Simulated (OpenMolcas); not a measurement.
# Run report: Pa⁴⁺, multiconfigurational calculation

Pa⁴⁺, among 8 point charges of −1.5 e at 2.24 Å, hexagonal bipyramid (D6h), axial distortion 1.01, whose field is part of the energies. Computed at this level: state-averaged CASSCF, active space 1 electron in the shell 5f, basis ANO-RCC-VDZP, DKH2 scalar Hamiltonian, spin-orbit coupling by RASSI with atomic mean-field integrals (OpenMolcas).

### The input
```
&GATEWAY
Coord
1

Pa 0.0 0.0 0.0
Basis=ANO-RCC-VDZP
Group=XYZ
NoMove
AngMom=0.0 0.0 0.0
AMFI
XField
4 Angstrom 0
2.240000 0.000000 0.000000 -1.500000
1.120000 1.939897 0.000000 -1.500000
1.120000 -1.939897 0.000000 -1.500000
0.000000 0.000000 2.262400 -1.500000
&SEWARD
&RASSCF
FileOrb=start.orb
Symmetry=2
Spin=2
nActEl=1 0 0
Inactive=21 22
Ras2=0 7
CIRoot=7 7 1
SDav=7
CIMx=300
Iter=120 100
PrWF=0.3
OrbListing=Nothing
MaxOrb=0
>>> COPY $Project.JobIph JOB001
&RASSI
NrOfJobIphs=1 7
1 2 3 4 5 6 7
IphNames
JOB001
EJob
SpinOrbit
DIPRint=1.0
SOCoupling=1000.0
Subsets=2
Property=9
'ANGMOM' 1 'ANGMOM' 2 'ANGMOM' 3 'MLTPL  1' 1 'MLTPL  1' 2 'MLTPL  1' 3
'AMFI' 1 'AMFI' 2 'AMFI' 3
SOProperty=3
'ANGMOM' 1 'ANGMOM' 2 'ANGMOM' 3
```

The file start.orb holds starting orbitals from an earlier step. A driver script formed the levels outside the program, from RASSI's spin-orbit matrix and the active-space energies, averaged over the components of each term or state.

Hardware: 1 thread of Arm Neoverse V2, 24 GiB of memory available, shared host.

Launched with:
```bash
OMP_NUM_THREADS=1 MOLCAS_MEM=2252 MOLCAS_PROJECT=a pymolcas a.inp > a.log  # once for each step of the input, in one work folder
```

### The program's output (extracts)
```
--- SEWARD ---
Basis set label: PA.ANO-RCC...8S7P5D3F1G.

      Electronic valence basis set:
      ------------------
      Associated Effective Charge  91.000000 au
      Associated Actual Charge     91.000000 au
      Nuclear Model: Point charge

      Shell  nPrim  nBasis  Cartesian Spherical Contaminant
         s      27       8        X
         p      24       7        X
         d      18       5                 X
         f      14       3                 X
         g       6       1                 X
                  Relativistic Douglas-Kroll-Hess integrals:
                    - DKH order of Hamiltonian: 2
                    - DKH order of Properties : 0
                  Atomic mean-field integrals
--- RASSCF ---
Wave function specifications:
      -----------------------------

      Number of closed shell electrons          86
      Number of electrons in active shells       1
      Max number of holes in RAS1 space          0
      Max nr of electrons in RAS3 space          0
      Number of inactive orbitals               43
      Number of active orbitals                  7
      Number of secondary orbitals              34
      Spin quantum number                      0.5
      State symmetry                             2
Orbital specifications:
      -----------------------

      Symmetry species                           1   2
                                                ag  au
      Frozen orbitals                            0   0
      Inactive orbitals                         21  22
      Active orbitals                            0   7
      RAS1 orbitals                              0   0
      RAS2 orbitals                              0   7
      RAS3 orbitals                              0   0
      Secondary orbitals                        21  13
      Deleted orbitals                           0   0
      Number of basis functions                 42  42
      Number of CSFs                             7
      Number of root(s) required                 7
      Iter CI   SX   CI       RASSCF       Energy    max ROT     max BLB   max BLB  Level Ln srch  Step   QN
          iter iter root      energy       change     param      element    value   shift minimum  type update
 Nr of preliminary CI iterations:   1
      Total energies have been shifted. Add               -27000.00 au
        1   1    9    0  -186.65207542    0.00E+00   1.46E-01*  20  33 2 -2.19E-01*  0.43   0.00    SX    NO
        2   1    9    0  -186.74357315   -9.15E-02*  1.67E-02   17  30 1  4.84E-02*  0.55   0.00    SX    NO
        3   1    9    0  -186.74806972   -4.50E-03*  5.62E-03   20  30 2  1.83E-02*  0.54   0.00    SX    NO
        4   1    8    0  -186.74855603   -4.86E-04*  2.47E-03   20  30 2  6.64E-03*  0.54   0.00    SX    NO
        5   1    7    0  -186.74863553   -7.95E-05*  1.90E-03   20  27 2 -2.82E-03*  0.54   1.78    LS   YES
        6   1    7    0  -186.74865426   -1.87E-05*  3.42E-04   18  31 1 -1.20E-03*  0.54   1.01    QN   YES
        7   1    6    0  -186.74865715   -2.89E-06* -2.97E-04   22  26 2  5.66E-04*  0.54   1.45    QN   YES
        8   1    6    0  -186.74865784   -6.96E-07* -6.05E-05   22  26 2  1.34E-04*  0.54   1.10    QN   YES
        9   1    5    0  -186.74865787   -3.02E-08* -3.07E-05   22  26 2  4.44E-05   0.54   1.40    QN   YES
       10   1    4    0  -186.74865788   -4.80E-09   6.75E-06   20  40 2 -1.23E-05   0.54   1.09    QN   YES
      Convergence after 10 iterations
       11   1    4    0  -186.74865788   -1.27E-10   6.75E-06   20  40 2 -3.07E-06   0.54   1.09    QN   YES
      Natural orbitals and occupation numbers for root  1
      sym 2:  -0.000000   1.000000  -0.000000  -0.000000  -0.000000   0.000000  -0.000000
      Natural orbitals and occupation numbers for root  2
      sym 2:   0.000000   1.000000  -0.000000   0.000000  -0.000000  -0.000000   0.000000
      Natural orbitals and occupation numbers for root  3
      sym 2:   1.000000  -0.000000  -0.000000  -0.000000   0.000000   0.000000  -0.000000
::    RASSCF root number  1 Total energy: -27186.75742304
::    RASSCF root number  2 Total energy: -27186.75742304
::    RASSCF root number  3 Total energy: -27186.75356211
::    RASSCF root number  4 Total energy: -27186.75356210
::    RASSCF root number  5 Total energy: -27186.74914721
::    RASSCF root number  6 Total energy: -27186.73787727
::    RASSCF root number  7 Total energy: -27186.73161036
--- RASSI ---
SPIN-FREE ENERGIES:
  (Shifted by EMIN (a.u.) =     -27186.7574230445)

 SF State       Relative EMIN(au)   Rel lowest level(eV)    D:o, cm**(-1)      L_eff

     1             0.0000000000        0.0000000000              0.0000         3.0
     2             0.0000000013        0.0000000362              0.0003         3.0
     3             0.0038609394        0.1050615142            847.3783         3.0
     4             0.0038609401        0.1050615336            847.3784         3.0
     5             0.0082758346        0.2251969331           1816.3358         3.0
     6             0.0195457760        0.5318676598           4289.8020         3.0
     7             0.0258126856        0.7023989584           5665.2297         3.0
     Dipole printing threshold changed to   1.00000000E+00
Eigenvalues of complex Hamiltonian:
   -----------------------------------
  (Shifted by EMIN (a.u.) =     -27186.7574230445)

 SO State       Relative EMIN(au)   Rel lowest level(eV)    D:o, cm**(-1)     J-value

     1            -0.0150871817        0.0000000000              0.0000         2.1
     2            -0.0150871817        0.0000000000              0.0000         2.1
     3            -0.0109392037        0.1128722340            910.3760         2.5
     4            -0.0109392037        0.1128722340            910.3760         2.5
     5            -0.0013295235        0.3743649532           3019.4570         1.5
     6            -0.0013295235        0.3743649532           3019.4570         1.5
     7             0.0152905132        0.8266191906           6667.1334         3.2
     8             0.0152905132        0.8266191906           6667.1334         3.2
     9             0.0186680176        0.9185257673           7408.4099         3.5
    10             0.0186680176        0.9185257673           7408.4099         3.5
    11             0.0188453901        0.9233523192           7447.3387         2.4
    12             0.0188453901        0.9233523192           7447.3387         2.4
    13             0.0359081651        1.3876540802          11192.1850         1.4
    14             0.0359081651        1.3876540802          11192.1850         1.4
Weights of the five most important spin-orbit-free states for each spin-orbit state.

 SO State  Total energy (au)           Spin-free states, spin, and weights
 -------------------------------------------------------------------------------------------------------
    1        -0.015087       1 0.5  0.3844    2 0.5  0.3844    3 0.5  0.1156    4 0.5  0.1156    5 0.5  0.0000
    2        -0.015087       1 0.5  0.3844    2 0.5  0.3844    3 0.5  0.1156    4 0.5  0.1156    5 0.5  0.0000
    3        -0.010939       5 0.5  0.3510    4 0.5  0.3245    3 0.5  0.3245    1 0.5  0.0000    6 0.5  0.0000
    4        -0.010939       5 0.5  0.3510    4 0.5  0.3245    3 0.5  0.3245    1 0.5  0.0000    6 0.5  0.0000
    5        -0.001330       6 0.5  0.2699    2 0.5  0.2684    1 0.5  0.2684    7 0.5  0.1934    5 0.5  0.0000
    6        -0.001330       6 0.5  0.2699    2 0.5  0.2684    1 0.5  0.2684    7 0.5  0.1934    5 0.5  0.0000
    7         0.015291       3 0.5  0.3844    4 0.5  0.3844    1 0.5  0.1156    2 0.5  0.1156    6 0.5  0.0000
    8         0.015291       3 0.5  0.3844    4 0.5  0.3844    1 0.5  0.1156    2 0.5  0.1156    6 0.5  0.0000
    9         0.018668       5 0.5  0.6490    4 0.5  0.1755    3 0.5  0.1755    6 0.5  0.0000    1 0.5  0.0000
   10         0.018668       5 0.5  0.6490    4 0.5  0.1755    3 0.5  0.1755    6 0.5  0.0000    1 0.5  0.0000
   11         0.018845       6 0.5  0.3700    2 0.5  0.2302    1 0.5  0.2302    7 0.5  0.1696    5 0.5  0.0000
   12         0.018845       6 0.5  0.3700    2 0.5  0.2302    1 0.5  0.2302    7 0.5  0.1696    5 0.5  0.0000
```

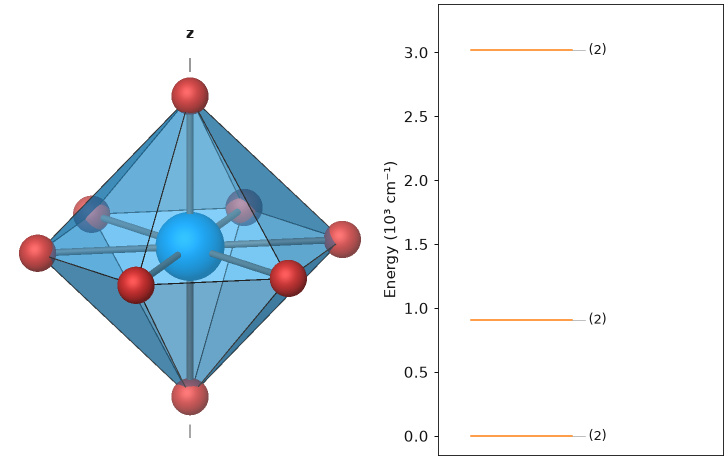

Figure 1. Pa⁴⁺ (5f) among 8 point charges of −1.5 e at 2.24 Å, arranged as: hexagonal bipyramid (D6h), axial distortion 1.01, with its levels. Labels give the representation in O, Td, D4 or D3 as the site allows (double group for half-integer spin) where it could be assigned and, in brackets, the degeneracy; spin-free states, where drawn, share the zero of the spin-orbit levels. The ground level is a Kramers doublet, 100 % from states of spin multiplicity 2, effective J = 2.50, with |mJ| = 3/2 the largest share (100 %). Its principal g values are 0.00, 0.00 and 2.46, easy-axis. The next level lies at 910 cm⁻¹. The lowest J multiplet spreads over 3,020 cm⁻¹.

### Key numbers

| quantity | value |
| --- | --- |
| outcome | converged |
| energy of the lowest spin-free term | −27186.75742 hartree |
| energy of the lowest spin-orbit level | −27186.77251 hartree |
| largest spread among components of a term | 0.0 cm⁻¹ |
| wall time | 2.2 s |

### Remarks

Limits: point charges have no covalency.
